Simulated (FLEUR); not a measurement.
# Mg: 7 runs along one coordinate

System: Mg (P6₃/mmc, 2 atoms in the cell).
Method: Kohn-Sham DFT of a periodic cell, PBE, all-electron, no spin polarisation (FLEUR MaX-R8.1 (later development tree)).

The 7 runs differ only in the geometry, by an even scaling of the cell at fixed fractional positions. The structure derives from an entry of the Crystallography Open Database.

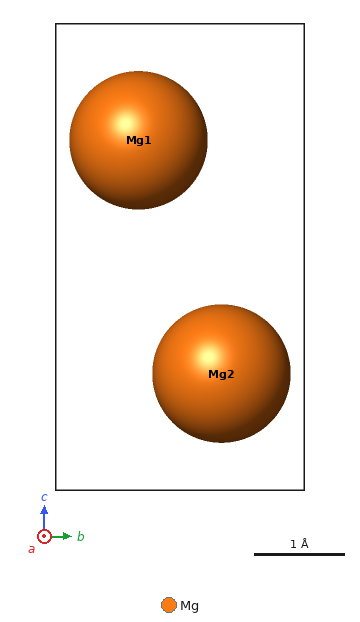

Figure 1. The structure of run 4 (spheres-only view of the cell of the calculation, along the a axis; atoms are numbered from 1 in the order of the input).

## Input of run 4
```
<?xml version="1.0" encoding="UTF-8" standalone="no"?>
<fleurInput fleurInputVersion="0.39">
   <comment>
      Mg                                                                                                  
   </comment>
   <calculationSetup>
      <cutoffs Kmax="3.8" Gmax="11.8" GmaxXC="11.8" numbands="0"/>
      <scfLoop itmax="60" minDistance="0.00001" maxIterBroyd="15" imix="Anderson" alpha="0.05" precondParam="0.0" spinf="2.0" sdNocoIR="T"/>
      <coreElectrons ctail="T" frcor="F" kcrel="0" coretail_lmax="0"/>
      <xcFunctional name="pbe" relativisticCorrections="F"/>
      <magnetism jspins="1"/>
      <soc l_soc="F" theta="0.0" phi="0.0" spav="F"/>
      <expertModes spex="0" secvar="F"/>
      <geometryOptimization l_f="T" forcealpha="1.0" forcemix="BFGS" epsdisp="0.0005" epsforce="0.0002"/>
      <ldaU l_linMix="F" mixParam="0.05" spinf="1.0"/>
   </calculationSetup>
   <cell>
      <bzIntegration valenceElectrons="20.0" mode="hist" fermiSmearingEnergy="0.00183747">
         <kPointListSelection listName="default-1"/>
         <!-- k-points included here -->
         <xi:include xmlns:xi="http://www.w3.org/2001/XInclude" href="kpts.xml"> </xi:include>
      </bzIntegration>
      <!-- symmetry operations included here -->
      <xi:include xmlns:xi="http://www.w3.org/2001/XInclude" href="sym.xml"> </xi:include>
      <bulkLattice scale="1.0">
         <bravaisMatrix>
            <row-1>    6.0646980516787794     0.0000000000000000     0.0000000000000000</row-1>
            <row-2>   -3.0323490258393897     5.2521825791012002     0.0000000000000000</row-2>
            <row-3>    0.0000000000000000     0.0000000000000000     9.8460400270033794</row-3>
         </bravaisMatrix>
      </bulkLattice>
   </cell>
   <atomSpecies>
      <species name="Magnesium (Mg)" element="Mg" atomicNumber="12">
         <mtSphere radius="2.66" gridPoints="879" logIncrement="0.013"/>
         <atomicCutoffs lmax="11" lnonsphr="8"/>
         <electronConfig flipSpins="F">
            <coreConfig>(1s1/2)</coreConfig>
            <valenceConfig>(2s1/2) (2p1/2) (2p3/2) (3s1/2)</valenceConfig>
         </electronConfig>
         <energyParameters s="3" p="2" d="3" f="4"/>
         <lo type="SCLO" l="0" n="2" eDeriv="0"/>
         <lo type="HELO" l="1" n="3" eDeriv="0"/>
         <lo type="HELO" l="1" n="3" eDeriv="1"/>
         <lo type="SCLO" l="2" n="3" eDeriv="2"/>
         <lo type="SCLO" l="3" n="4" eDeriv="2"/>
      </species>
   </atomSpecies>
   <atomGroups>
      <atomGroup species="Magnesium (Mg)">
         <relPos label="                   1">-1.000/3.000 1.000/3.000 -1.000/4.000</relPos>
         <relPos label="                   2">1.000/3.000 -1.000/3.000 1.000/4.000</relPos>
         <force calculate="T" relaxXYZ="TTT"/>
      </atomGroup>
   </atomGroups>
   <output dos="F" band="F" slice="F">
      <checks vchk="F" cdinf="F"/>
      <bandDOS minEnergy="-.5*Htr" maxEnergy="0.5*Htr" sigma="0.015" storeEVData="T"/>
      <vacuumDOS vacdos="F" integ="F" star="F" nstars="0" locx1="0.0" locy1="0.0" locx2="0.0" locy2="0.0" nstm="0" tworkf="0.0"/>
      <unfoldingBand unfoldBand="F" supercellX="1" supercellY="1" supercellZ="1"/>
      <plotting iplot="0" polar="F">
         <plot TwoD="T" vec1="  1.0  0.0  0.0" vec2="  0.0  1.0  0.0" vec3="  0.0  0.0  1.0" zero="  0.0  0.0  0.0" file="plot"/>
      </plotting>
      <chargeDensitySlicing numkpt="0" minEigenval="0.0" maxEigenval="0.0" nnne="0" pallst="F"/>
      <specialOutput eonly="F"/>
      <moessbauerParams electricFieldGradient="T" isomerShift="T" coreHyperfine="T" valenceHyperfine="T"/>
      <magneticCircularDichroism mcd="F" energyLo="-10.0" energyUp="0.0"/>
   </output>
  <!-- We include the file relax.xml here to enable relaxations (see documentation) -->
  <xi:include xmlns:xi="http://www.w3.org/2001/XInclude" href="relax.xml"> <xi:fallback/> </xi:include>
</fleurInput>
```

Command:
```bash
inpgen -f crystal.txt -profile fastHighL; fleur_MPI
```

Run 6 has the same physical settings and fractional positions; its lattice vectors (Å) are:
```
   3.251532    0.000000    0.000000
  -1.625766    2.815910    0.000000
   0.000000    0.000000    5.278864
```

## Results, with one run withheld

| run | volume per atom (Å³) | free energy per atom, from the lowest run given (meV) |
| --- | --- | --- |
| 1 | 21.843 | 6.61 |
| 2 | 22.308 | 2.10 |
| 3 | 22.772 | 0.00 |
| 4 | 23.237 | 0.09 |
| 5 | 23.702 | 2.14 |
| 6 | 24.167 | ? |
| 7 | 24.631 | 11.40 |

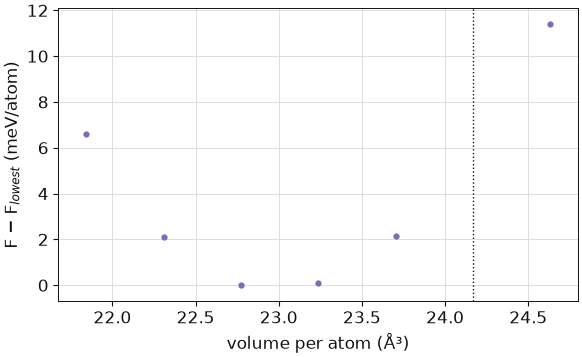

Figure 2. Free energy per atom of the runs given; the dotted line marks run 6.

What should run 6 give?

A cubic polynomial in V^(−2/3) (the Birch–Murnaghan form), fitted to the 6 runs given, misses them by under 0.01 meV per atom. With x = V^(−2/3) − 0.12346 Å⁻², it reads F = −0.19304 − 182.36 x + 3.7375e+05 x² + 89224 x³ (meV per atom). At run 6 it gives 5.97 meV per atom, and the run itself gives 5.97. The fit has its minimum at 22.984 Å³ per atom, where V d²F/dV² gives 35.4 GPa. Cell shape and fractional positions are held, so this is the stiffness under even scaling; the relaxed bulk modulus wasn't computed.

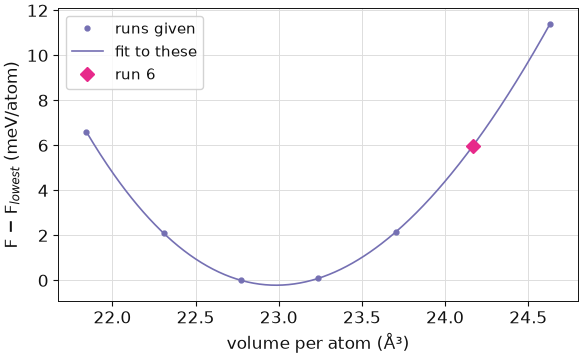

Figure 3. The fit and the withheld run.

## Output (run 6)
```
Welcome to FLEUR        (www.flapw.de)
      MaX-Release 8.1          (www.max-centre.eu)

 ========== k-point set info ==========
 Selected k-point list: default-1
 k-point list type: mesh
 10 x 10 x 5
 Number of k points: 42

 ------------Calculation Setup---------------------------
 Number of MPI-tasks      :            1
 Number of PE/node        :            1
 Number of OMP-threads    :            1
 Most efficient MPI parallelization for:
           1           2           3           6           7          14          21          42
 Additional eigenvalue parallelization possible
 Number of basis functions:          383
 Approximate size of matrices (H+S) per k-point:         0.002 GB
 --------------------------------------------------------

 Iteration:     1   Distance:       2.56979673 me/bohr^3

 Iteration:     2   Distance:       2.43933720 me/bohr^3

 Iteration:     3   Distance:       0.59460126 me/bohr^3

 Iteration:     4   Distance:       0.18873316 me/bohr^3

 Iteration:     5   Distance:       0.06985729 me/bohr^3

 Iteration:     6   Distance:       0.00852023 me/bohr^3

 Iteration:     7   Distance:       0.00839184 me/bohr^3

 Iteration:     8   Distance:       0.00014552 me/bohr^3

 Iteration:     9   Distance:       0.00008750 me/bohr^3

 Iteration:    10   Distance:       0.00000773 me/bohr^3

 ********************************************************************
 Run finished successfully
 Stop message:
   all done
 ********************************************************************
```

Wall times with 2 atoms in the input: PBE equation of state (6 runs), 19 to 22 s each; PBE single point, 35 s. They ran on one thread of Arm Neoverse V1. Each time covers all that its run computed. The hosts were shared with other jobs, which can slow a run.
